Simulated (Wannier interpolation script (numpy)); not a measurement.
# Spin Hall conductivity of Pt by two programs

Pt, hexagonal, space group P6₃/mmc (No. 194); a = 2.761 Å and c = 4.792 Å. The same cell went through two programs with PBE and spin–orbit coupling: the unnamed code with PAW potentials and a cutoff of 420 eV, Quantum ESPRESSO with norm-conserving potentials and 776 eV (self-consistent meshes 14 × 14 × 8 and 9 × 9 × 5). Both sets of Wannier functions (6 × 6 × 3 k-points) were summed by one script, so the plot compares the states and their Wannier functions, not the sum. The component σ^z_xy gives the flow along x of spin along z when the field points along y; the unit is (ħ/e) S/cm, and numbers given in ħ/2e are twice as large. Here x lies along a and z along c.

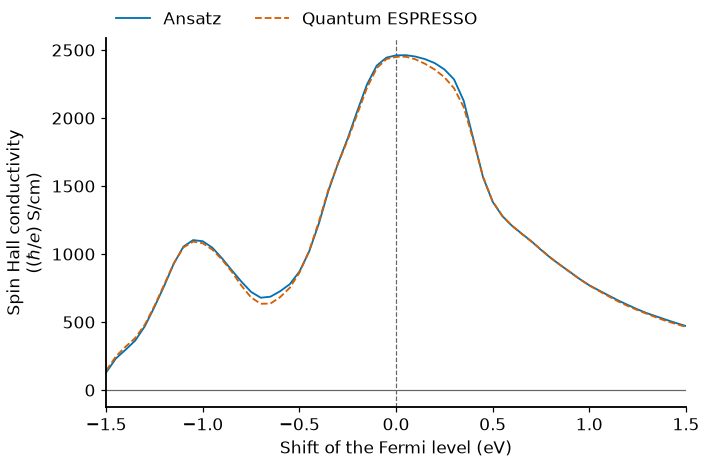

At the Fermi level the spin Hall conductivity σ^z_xy is 2460 with the unnamed code and 2450 (ħ/e) S/cm with Quantum ESPRESSO. Over the range shown the curves lie at most 65 (ħ/e) S/cm apart, at +0.30 eV, or 3 % of the largest value. Only the intrinsic part is computed, which comes from the bands of the perfect crystal; scattering at impurities adds to it in experiment. This is not the usual form of Pt, which has the space group Fm3̄m.

Measured cost of this study's runs, whether or not they are used above (PBE, spin-orbit, Pt, 2 atoms), on shared hosts:

| program | run | k-mesh | cutoff | hardware | wall time |
| --- | --- | --- | --- | --- | --- |
| Wannier interpolation script | sums over meshes up to 78×78×39 | 6×6×3 | 420 eV | 2 threads of Arm Neoverse V2 | 71 s |
| Quantum ESPRESSO's pw.x | SCF | 9×9×5 | 775.5 eV | 2 MPI ranks of Arm Neoverse V2 | 50 s |
| Quantum ESPRESSO's pw.x | states at fixed density | 6×6×3 | 775.5 eV | 2 MPI ranks of Arm Neoverse V2 | 3.8 min |
| Wannier interpolation script | sums over meshes up to 78×78×39 | 6×6×3 | 775.5 eV | 2 threads of Arm Neoverse V2 | 46 s |

Each time is that of one step. Some steps read the files of earlier runs, which need not all be listed here.
